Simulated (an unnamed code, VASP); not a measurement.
## AsRu: VASP beside the unnamed code

Wanted: the spread between two codes on one cell, functional and k mesh. Valence electrons are named where the data sets of a main pair hold unlike numbers.

Method: plane waves, with VASP 6.6.1 beside it; band structure at LDA, band structure at PBEsol and band structure at r2SCAN, in the unnamed code.

### 1. Set-up

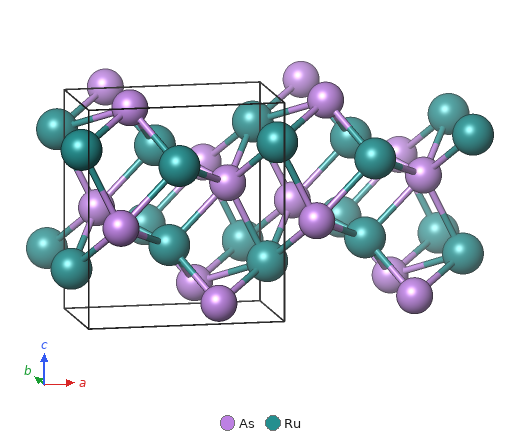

The starting structure, seen slightly off an axis (arsenic purple, ruthenium teal). 2×2×1 cells are drawn. Some periodic images of atoms are drawn too.

### 2. The unnamed code: band structure, LDA

The unnamed code runs on its default PAW (the set named soft_2) files.

A single point gives forces, pressure and levels at one fixed geometry, so differences don't come from the geometry; what else differs is listed under the comparison.

input.yaml

```yaml
crystal:
  lattice:
    - [5.7315034, 0.0, 0.0]
    - [0.0, 3.34277818, 0.0]
    - [0.0, 0.0, 6.36869092]
  atoms:
    - { symbol: As, position: [0.69622015, 0.25, 0.06990481] }
    - { symbol: As, position: [0.30377985, 0.75, 0.93009519] }
    - { symbol: As, position: [0.19622015, 0.25, 0.43009519] }
    - { symbol: As, position: [0.80377985, 0.75, 0.56990481] }
    - { symbol: Ru, position: [0.49457089, 0.25, 0.70446356] }
    - { symbol: Ru, position: [0.50542911, 0.75, 0.29553644] }
    - { symbol: Ru, position: [0.99457089, 0.25, 0.79553644] }
    - { symbol: Ru, position: [0.00542911, 0.75, 0.20446356] }
hamiltonian:
  xc: lda
  pseudopotentials: { kind: paw }
kpoints:
  mp_grid: { grid: [3, 4, 2] }
  band_path:
    path:
      - [0.0, 0.0, 0.0]
      - [0.0, -0.18182, 0.0]
      - [0.0, -0.40909, 0.0]
      - [-0.09091, -0.5, 0.0]
      - [-0.31818, -0.5, 0.0]
      - [-0.5, -0.5, 0.0]
      - [-0.5, -0.27273, 0.0]
      - [-0.5, -0.04545, 0.0]
      - [-0.36364, 0.0, 0.0]
      - [-0.13636, 0.0, 0.0]
      - [0.0, 0.0, -0.04545]
      - [0.0, 0.0, -0.27273]
      - [0.0, 0.0, -0.5]
      - [0.0, -0.18182, -0.5]
      - [0.0, -0.40909, -0.5]
      - [-0.04545, -0.5, -0.5]
      - [-0.27273, -0.5, -0.5]
      - [-0.5, -0.5, -0.5]
      - [-0.5, -0.31818, -0.5]
      - [-0.5, -0.09091, -0.5]
      - [-0.40909, 0.0, -0.5]
      - [-0.18182, 0.0, -0.5]
      - [-0.5, 0.0, 0.0]
      - [-0.5, 0.0, -0.22727]
      - [-0.5, 0.0, -0.45455]
      - [0.0, -0.5, -0.36364]
      - [0.0, -0.5, -0.13636]
      - [-0.5, -0.5, -0.04545]
      - [-0.5, -0.5, -0.27273]
      - [-0.5, -0.5, -0.5]
    npoints: 1
scf:
  occupations: { method: gaussian, width: 0.02 }
  n_extra_bands: 10
output:
  forces: true
  stress: true
  eigenvalues: true
```

Launch:

```console
dft run input.yaml --threads 4 --pin off --max-ram 9216MiB --backend cpu --events-out ev --progress --plain --runs-dir out
```

Numbers of over 12 decimals in the logs are rounded to 6 here.

Output:

```text
scf.n_extra_bands = 10 over 62 filled bands (N_el = 124.0): the run solves 72 bands
Engine: dft, aarch64-unknown-linux-gnu
Pseudopotentials: kind: paw
Pseudopotential: As, paw, valence charge 15, recommended cutoff 420 eV (normal), As.paw
Pseudopotential: Ru, paw, valence charge 16, recommended cutoff 420 eV (normal), Ru.paw
Functional definition: SPW92
  exchange = slater_x
  correlation = pw_c
Crystal: 8 atoms, lattice volume = 122.019 Å³
Basis set: ecut = 420 eV, 2401 PW (Γ)
Bands: 72, of which v1, the nominal top of the filled ones, is band 62 counted from 1 (61 counted from 0)
Symmetry: 8 space group operations
Space group: Pnma (ITA 62), of the structure as read, at distance tolerance 5.0e-5 Å
k-points: 12 of 24
Non-local potential: As, projectors of the file, l = 0: 2, l = 1: 2, l = 2: 3, l = 3: 1
Non-local potential: Ru, projectors of the file, l = 0: 3, l = 1: 2, l = 2: 2, l = 3: 1
PAW form: soft (Blöchl's): semilocal exchange-correlation on the pseudo side does not see the compensation charge
PAW frozen core: As, regenerated for the run's functional, and the local potential with it (the file was generated under x = pbe(κ = 0.804, μ = 0.219515), c = pbe(β = 0.066725))
PAW frozen core: Ru, regenerated for the run's functional, and the local potential with it (the file was generated under x = pbe(κ = 0.804, μ = 0.219515), c = pbe(β = 0.066725))
PAW one-centre angular grid: As, 590 points (default); XC on 64 Gauss nodes
PAW one-centre angular grid: Ru, 590 points (default); XC on 64 Gauss nodes
Initial density: superposition of atomic densities (neutral atoms: chi_scale 0, normalization atom), corrected by the library's trained network
Initial wavefunctions: pseudopotential atomic-orbital guess
Functional: x = slater, c = lda
SCF iter   1: F=—  HF=-42129.829837 eV  |F-HF|=—  |Δ(HF+E_count)|=         —  Δρ=9.74e-3  dr2=6.69e-2  ethr=1.77e-3  ⟨swp⟩=6.0  Hψ=2800  notcnv=0
preconditioner: auto → Resta (q_TF=auto, 2.736 Å⁻¹)  ε∞=13.1  [insulator: Δε(μ)=0.033 eV  Ē_g=6.979 eV  σ=0.020 eV  W_gap=0.57  n_scr=42 (ndim 8)  ℏωp=24.2 eV  f_vac=0.000  D(μ)=20.64/eV (n_scr^D=340)  ε∞_Penn≈13.1]
SCF iter   2: F=—  HF=-42129.818786 eV  |F-HF|=—  |Δ(HF+E_count)|=   1.11e-2  Δρ=4.37e-3  dr2=1.58e-2  ethr=5.40e-5  ⟨swp⟩=2.8  Hψ=1494  notcnv=0  defer=39
SCF iter   3: F=—  HF=-42129.815449 eV  |F-HF|=—  |Δ(HF+E_count)|=   3.34e-3  Δρ=8.75e-4  dr2=6.92e-4  ethr=1.27e-5  ⟨swp⟩=2.0  Hψ=1214  notcnv=0  defer=39
SCF iter   4: F=—  HF=-42129.815207 eV  |F-HF|=—  |Δ(HF+E_count)|=   2.42e-4  Δρ=2.87e-4  dr2=8.94e-5  ethr=5.58e-7  ⟨swp⟩=2.0  Hψ=1271  notcnv=0  defer=39
SCF iter   5: F=—  HF=-42129.815163 eV  |F-HF|=—  |Δ(HF+E_count)|=   4.41e-5  Δρ=9.85e-5  dr2=1.04e-5  ethr=7.21e-8  ⟨swp⟩=2.1  Hψ=1408  notcnv=0  defer=39
SCF iter   6: F=—  HF=-42129.815159 eV  |F-HF|=—  |Δ(HF+E_count)|=   3.90e-6  Δρ=2.27e-5  dr2=4.51e-7  ethr=8.36e-9  ⟨swp⟩=2.0  Hψ=1456  notcnv=0  defer=39
SCF iter   7: F=-42129.815159 eV  HF=-42129.815159 eV  |F-HF|=5.18e-9  |Δ(HF+E_count)|=   2.18e-8  Δρ=4.45e-6  dr2=2.36e-8  ethr=8.06e-11  ⟨swp⟩=8.0  Hψ=3163  notcnv=0
SCF 1 converged in 7 iterations: F = -42129.815159 eV  dr2 = 2.36e-8
  greatest PAW one-centre occupation: 1.000 electrons in one spin orbital (limit 2), on the Ru atom at site 7 (counted from 0), in its partial waves of l = 0
NSCF: frozen V_eff on 30 k-points
SCF converged after 7 iterations
Free energy (F): -42129.815159 eV
Harris-Foulkes:  -42129.815159 eV  (|F-HF|=5.18e-9)
Internal energy: -42129.810245 eV  (E = F + TS)
E sigma→0 (E₀):  -42129.812702 eV
Entropy (-TS):   -0.004914 eV (-0.614 meV/atom)
Fermi energy:    17.980630 eV
--- Per-component energies (eV) ---
  E_band       = -1046.677345
  E_kinetic    = 2488.662821
  E_local      = -11166.762116  (includes V_loc(G=0)·N_el)
  E_nonlocal   = -1250.379956
  E_hartree    = 5085.730609
  E_xc         = -1077.231332
  E_vxc        = -1278.634289  (∫ρ·V_xc dr)
  E_paw        = -20392.873166  (= ΣΔE_a)
  E_vpaw       = -11.023452  (= ΣTr[D̂ρ^β])
  E_aug_tail   = -0.000883  (compensation charges beyond the density's cutoff)
  E_ewald      = -15827.543882
  E_core_change = 10.587660  (= ΣΔE_core)
  E_smearing   = -0.004914  (= −TS)
  E_closure    = -0.000000  (closes the sum)
  Σ components = -42129.815159   (vs F -42129.815159, Δ=0.00e0)
--- Forces (eV/Å), atoms counted from 1 ---
  atom   1  As     0.13203983     0.00000000     0.03922219
  atom   2  As    -0.13203983    -0.00000000    -0.03922219
  atom   3  As     0.13203983    -0.00000000    -0.03922219
  atom   4  As    -0.13203983     0.00000000     0.03922219
  atom   5  Ru     0.11723749    -0.00000000    -0.06185191
  atom   6  Ru    -0.11723749     0.00000000     0.06185191
  atom   7  Ru     0.11723749     0.00000000     0.06185191
  atom   8  Ru    -0.11723749    -0.00000000    -0.06185191
  max |Σ_I F_I| component: 4.16e-17 eV/Å
--- Stress (GPa, compression-positive) ---
       -9.170679      -0.000000       0.000000
       -0.000000      -6.281326      -0.000000
        0.000000      -0.000000      -7.603230
  P = ⅓ Tr σ = -7.6851 GPa (-76.851 kbar)
--- Band table (eV; the first three rows and the last of 12) ---
  k-point 0: bands = [... 58 lower, 17.1352, 17.1806, 17.3440, 17.6213, 17.7163, 18.7697, 19.2006, 20.2096, ... 6 higher]
  k-point 1: bands = [... 58 lower, 16.8623, 16.8623, 17.4187, 17.4187, 19.3963, 19.3963, 19.7819, 19.7819, ... 6 higher]
  k-point 2: bands = [... 58 lower, 17.0404, 17.0966, 17.5812, 17.7597, 17.9604, 19.0709, 19.6324, 19.8147, ... 6 higher]
  k-point 11: bands = [... 58 lower, 17.2548, 17.2548, 17.9700, 17.9700, 18.0128, 18.0128, 19.7729, 19.7729, ... 6 higher]
```

The job ended after 3.9 s (4 threads of Arm Neoverse V1, shared host; peak memory 0.52 GiB).

### 3. VASP: band structure, LDA

The same cell, functional (in two slightly different forms), mesh and smearing now go to VASP, with its own data sets.

Lines of VASP's logs that name or quote its potential files are left out.

INCAR

```
SYSTEM = AsRu
PREC = Accurate
ENCUT = 400
EDIFF = 1E-06
NELM = 100
ISMEAR = 0
SIGMA = 0.02
LREAL = .FALSE.
ALGO = Normal
GGA = CA
NBANDS = 59
LASPH = .TRUE.
LORBIT = 11
LWAVE = .FALSE.
LCHARG = .FALSE.
KPAR = 2
NCORE = 4
```

POSCAR

```
AsRu
1.0
    5.7315034000      0.0000000000      0.0000000000
    0.0000000000      3.3427781800      0.0000000000
    0.0000000000      0.0000000000      6.3686909200
As Ru
4 4
Direct
    0.6962201500      0.2500000000      0.0699048100
    0.3037798500      0.7500000000      0.9300951900
    0.1962201500      0.2500000000      0.4300951900
    0.8037798500      0.7500000000      0.5699048100
    0.4945708900      0.2500000000      0.7044635600
    0.5054291100      0.7500000000      0.2955364400
    0.9945708900      0.2500000000      0.7955364400
    0.0054291100      0.7500000000      0.2044635600
```

KPOINTS

```
Automatic mesh
0
Gamma
3 4 2
0 0 0
```

KPOINTS_OPT

```
Line mode
12
Line-mode
Reciprocal
  0.00000000   0.00000000   0.00000000 GAMMA
  0.00000000  -0.50000000   0.00000000 X

  0.00000000  -0.50000000   0.00000000 X
 -0.50000000  -0.50000000   0.00000000 S

 -0.50000000  -0.50000000   0.00000000 S
 -0.50000000   0.00000000   0.00000000 Y

 -0.50000000   0.00000000   0.00000000 Y
  0.00000000   0.00000000   0.00000000 GAMMA

  0.00000000   0.00000000   0.00000000 GAMMA
  0.00000000   0.00000000  -0.50000000 Z

  0.00000000   0.00000000  -0.50000000 Z
  0.00000000  -0.50000000  -0.50000000 U

  0.00000000  -0.50000000  -0.50000000 U
 -0.50000000  -0.50000000  -0.50000000 R

 -0.50000000  -0.50000000  -0.50000000 R
 -0.50000000   0.00000000  -0.50000000 T

 -0.50000000   0.00000000  -0.50000000 T
  0.00000000   0.00000000  -0.50000000 Z

 -0.50000000   0.00000000   0.00000000 Y
 -0.50000000   0.00000000  -0.50000000 T

  0.00000000  -0.50000000  -0.50000000 U
  0.00000000  -0.50000000   0.00000000 X

 -0.50000000  -0.50000000   0.00000000 S
 -0.50000000  -0.50000000  -0.50000000 R
```

Potentials, in the order of the species: As and Ru_pv (PBE family, release 64).

Launch:

```console
mpirun -np 8 vasp_std
```

Output:

```text
[banner, memory and clock lines left out]
running    8 mpi-ranks, on    1 nodes
 distrk:  each k-point on    4 cores,    2 groups
 distr:  one band on    4 cores,    1 groups

 POSCAR found type information on POSCAR AsRu
 POSCAR found :  2 types and       8 ions
|                                                                             |
|               ----> ADVICE to this user running VASP <----                  |
|                                                                             |
|     You enforced a specific xc type in the INCAR file but a different       |
|     [... a line on the potential file left out ...]
|     I HOPE YOU KNOW WHAT YOU ARE DOING!                                     |
|                                                                             |

 LDA part: xc-table for (Slater(with rela. corr.)+CA(PZ))
 , standard interpolation
 POSCAR, INCAR and KPOINTS ok, starting setup
 FFT: planning ... GRIDC
 FFT: planning ... GRID_SOFT
 FFT: planning ... GRID
 WAVECAR not read
 entering main loop
       N       E                     dE             d eps       ncg     rms          rms(c)
DAV:   1     0.672205233056E+03    0.67221E+03   -0.35973E+04  1512   0.106E+03
DAV:   2    -0.393804217819E+02   -0.71159E+03   -0.68008E+03  1548   0.352E+02
DAV:   3    -0.682792302413E+02   -0.28899E+02   -0.28246E+02  1634   0.712E+01
DAV:   4    -0.686583922998E+02   -0.37916E+00   -0.37846E+00  1640   0.736E+00
DAV:   5    -0.686687036280E+02   -0.10311E-01   -0.10310E-01  1906   0.113E+00    0.283E+01
DAV:   6    -0.669760356960E+02    0.16927E+01   -0.76761E+00  1535   0.166E+01    0.810E+00
DAV:   7    -0.666062680068E+02    0.36977E+00   -0.13599E+00  1488   0.747E+00    0.746E+00
DAV:   8    -0.664659015870E+02    0.14037E+00   -0.33039E-01  1616   0.317E+00    0.783E-01
DAV:   9    -0.664648811817E+02    0.10204E-02   -0.97973E-03  1735   0.382E-01    0.431E-01
DAV:  10    -0.664643210955E+02    0.56009E-03   -0.18366E-03  1616   0.231E-01    0.108E-01
DAV:  11    -0.664642754513E+02    0.45644E-04   -0.21645E-04  1642   0.670E-02    0.365E-02
DAV:  12    -0.664642754693E+02   -0.18032E-07   -0.19077E-05  1712   0.175E-02    0.737E-03
DAV:  13    -0.664642746960E+02    0.77326E-06   -0.32721E-06  1424   0.877E-03
   1 F= -.66464275E+02 E0= -.66461826E+02  d E =-.489685E-02
 Start KPOINTS_OPT (optional k-point list driver)
k-point batch [1-12\144]
       N       E                     dE             ncg
DAV:   1     0.249761695604E+04   -0.11650E+05     1552
DAV:   2    -0.593059832569E+04   -0.84282E+04     1548
DAV:   3    -0.628045062940E+04   -0.34985E+03     1629
DAV:   4    -0.628525042125E+04   -0.47998E+01     1744
DAV:   5    -0.628538466528E+04   -0.13424E+00     1973
DAV:   6    -0.628538955252E+04   -0.48872E-02     1821
DAV:   7    -0.628538961183E+04   -0.59315E-04     1904
DAV:   8    -0.628538961417E+04   -0.23439E-05     1128
DAV:   9    -0.628538961440E+04   -0.22254E-06     1064
[...]
k-point batch [133-144\144]
       N       E                     dE             ncg
DAV:   1     0.234243596281E+04   -0.26582E+05     1536
DAV:   2    -0.592864281806E+04   -0.82711E+04     1551
DAV:   3    -0.626988840788E+04   -0.34125E+03     1655
DAV:   4    -0.627423539962E+04   -0.43470E+01     1625
DAV:   5    -0.627435160800E+04   -0.11621E+00     1946
DAV:   6    -0.627435595446E+04   -0.43465E-02     1808
DAV:   7    -0.627435597939E+04   -0.24937E-04     1773
DAV:   8    -0.627435597963E+04   -0.23552E-06     1008
```

Parts of OUTCAR (step 3):

```text
ion  position               nearest neighbor table
   1  0.696  0.250  0.070-   7 2.44   6 2.46   6 2.46   8 2.58   8 2.58   5 2.60
   2  0.304  0.750  0.930-   8 2.44   5 2.46   5 2.46   7 2.58   7 2.58   6 2.60
   3  0.196  0.250  0.430-   5 2.44   8 2.46   8 2.46   6 2.58   6 2.58   7 2.60
   4  0.804  0.750  0.570-   6 2.44   7 2.46   7 2.46   5 2.58   5 2.58   8 2.60
   5  0.495  0.250  0.704-   3 2.44   2 2.46   2 2.46   4 2.58   4 2.58   1 2.60   7 2.92   7 2.92
                             6 3.10   6 3.10
   6  0.505  0.750  0.296-   4 2.44   1 2.46   1 2.46   3 2.58   3 2.58   2 2.60   8 2.92   8 2.92
                             5 3.10   5 3.10
   7  0.995  0.250  0.796-   1 2.44   4 2.46   4 2.46   2 2.58   2 2.58   3 2.60   5 2.92   5 2.92
                             8 3.10   8 3.10
   8  0.005  0.750  0.204-   2 2.44   3 2.46   3 2.46   1 2.58   1 2.58   4 2.60   6 2.92   6 2.92
                             7 3.10   7 3.10

  LATTYP: Found a simple orthorhombic cell.
 ALAT       =     3.3427781800
 B/A-ratio  =     1.7145928002
 C/A-ratio  =     1.9052089541

 Subroutine GETGRP returns: Found  8 space group operations
 (whereof  2 operations were pure point group operations)

The static configuration has the point symmetry S_2 .
 The point group associated with its full space group is D_2h.

 Found     12 irreducible k-points:

   k-points           NKPTS =     12   k-points in BZ     NKDIM =     12   number of bands    NBANDS=     59

   dimension x,y,z NGX =    40 NGY =   24 NGZ =   42
   dimension x,y,z NGXF=    80 NGYF=   48 NGZF=   84

   ENCUT  =  400.0 eV  29.40 Ry    5.42 a.u.   9.35  5.45 10.39*2*pi/ulx,y,z

   NELECT =      76.0000    total number of electrons

 k-points in reciprocal lattice and weights: Automatic mesh
   0.00000000  0.00000000  0.00000000       0.042
   0.33333333  0.00000000  0.00000000       0.083
   0.00000000  0.25000000  0.00000000       0.083
   0.33333333  0.25000000  0.00000000       0.167
   0.00000000  0.50000000  0.00000000       0.042
   0.33333333  0.50000000  0.00000000       0.083
   0.00000000  0.00000000  0.50000000       0.042
   0.33333333  0.00000000  0.50000000       0.083
   0.00000000  0.25000000  0.50000000       0.083
   0.33333333  0.25000000  0.50000000       0.167
   0.00000000  0.50000000  0.50000000       0.042
   0.33333333  0.50000000  0.50000000       0.083

 average (electrostatic) potential at core
       1 -45.1623       2 -45.1623       3 -45.1623       4 -45.1623       5 -69.5887
       6 -69.5887       7 -69.5887       8 -69.5887

 E-fermi :   9.5295

 k-point     1 :       0.0000    0.0000    0.0000
  band No.  band energies     occupation
    ...
     35       8.6804      2.00000
     36       8.7232      2.00000
     37       8.8931      2.00000
     38       9.1662      2.00000
     39       9.2605      2.00000
     40      10.3153      0.00000
     41      10.7768      0.00000
     42      11.7617      0.00000
     43      11.9913      0.00000
     44      12.1682      0.00000
    ...

 k-point     2 :       0.3333    0.0000    0.0000
  band No.  band energies     occupation
    ...
     34       8.3927      2.00000
     35       8.4182      2.00000
     36       8.8212      2.00000
     37       9.0021      2.00000
     38       9.1546      2.00000
     39      10.0677      0.00000
     40      10.2024      0.00000
     41      10.7582      0.00000
     42      11.9395      0.00000
     43      12.0596      0.00000
    ...

 k-point     3 :       0.0000    0.2500    0.0000
  band No.  band energies     occupation
    ...
     35       8.5832      2.00000
     36       8.6418      2.00000
     37       9.1317      2.00000
     38       9.3049      2.00000
     39       9.5084      1.86424
     40      10.6181      0.00000
     41      11.1973      0.00000
     42      11.3701      0.00000
     43      11.7990      0.00000
     44      11.8135      0.00000
    ...

  Total       -6.3234506     -4.1067925     -5.1889291      0.0000000      0.0000000      0.0000000
  in kB      -83.0306485    -53.9246153    -68.1337087      0.0000000      0.0000000      0.0000000
  external PRESSURE =     -68.3629909 kB  Pullay stress =       0.0000000 kB

  energy-cutoff  :      400.00
  volume of cell :      122.02
      direct lattice vectors                 reciprocal lattice vectors
     5.731503400  0.000000000  0.000000000     0.174474292  0.000000000  0.000000000
     0.000000000  3.342778180  0.000000000     0.000000000  0.299152366  0.000000000
     0.000000000  0.000000000  6.368690920     0.000000000  0.000000000  0.157018140

 POSITION                                       TOTAL-FORCE (eV/Angst)
 -----------------------------------------------------------------------------------
      3.99039      0.83569      0.44520         0.120781      0.000000      0.034934
      1.74112      2.50708      5.92349        -0.120781      0.000000     -0.034934
      1.12464      0.83569      2.73914         0.120781      0.000000     -0.034934
      4.60687      2.50708      3.62955        -0.120781      0.000000      0.034934
      2.83463      0.83569      4.48651         0.140486     -0.000000     -0.073795
      2.89687      2.50708      1.88218        -0.140486      0.000000      0.073795
      5.70039      0.83569      5.06653         0.140486      0.000000      0.073795
      0.03112      2.50708      1.30217        -0.140486     -0.000000     -0.073795
 -----------------------------------------------------------------------------------
    total drift:                               -0.000000     -0.000000     -0.000000

  FREE ENERGIE OF THE ION-ELECTRON SYSTEM (eV)
  ---------------------------------------------------
  free  energy   TOTEN  =       -66.4642746960 eV

  energy  without entropy=      -66.4593778478  energy(sigma->0) =      -66.46182627

 total charge
# of ion       s       p       d       tot
------------------------------------------
    1        1.208   1.492   0.119   2.819
    2        1.208   1.492   0.119   2.819
    3        1.208   1.492   0.119   2.819
    4        1.208   1.492   0.119   2.819
    5        0.292   6.253   6.198  12.743
    6        0.292   6.253   6.198  12.743
    7        0.292   6.253   6.198  12.743
    8        0.292   6.253   6.198  12.743
--------------------------------------------------
tot          6.002  30.977  25.269  62.248

[... 3 further parts left out ...]
```

The k-mesh is coarse for a metal. The PAW data sets were made with PBE, though LDA sets exist; pressures can shift by 1 GPa and more with it. At this level the cell is under a tension of 6.8 GPa, so at these settings it is away from equilibrium.

[end of part 1 of 2]

[Lines on the potential files, build, host, timing and source positions are cut from VASP's logs without a mark.]

[Logs are printed without paths, hosts, clocks, repeated set-up lines and the standing remarks that a program may print on its own settings, such as how far it seeks lower states.]

[Hosts, paths, dates, database ids (printed as entryN), source tags and the programs' standing remarks are cut or masked in the printed files.]
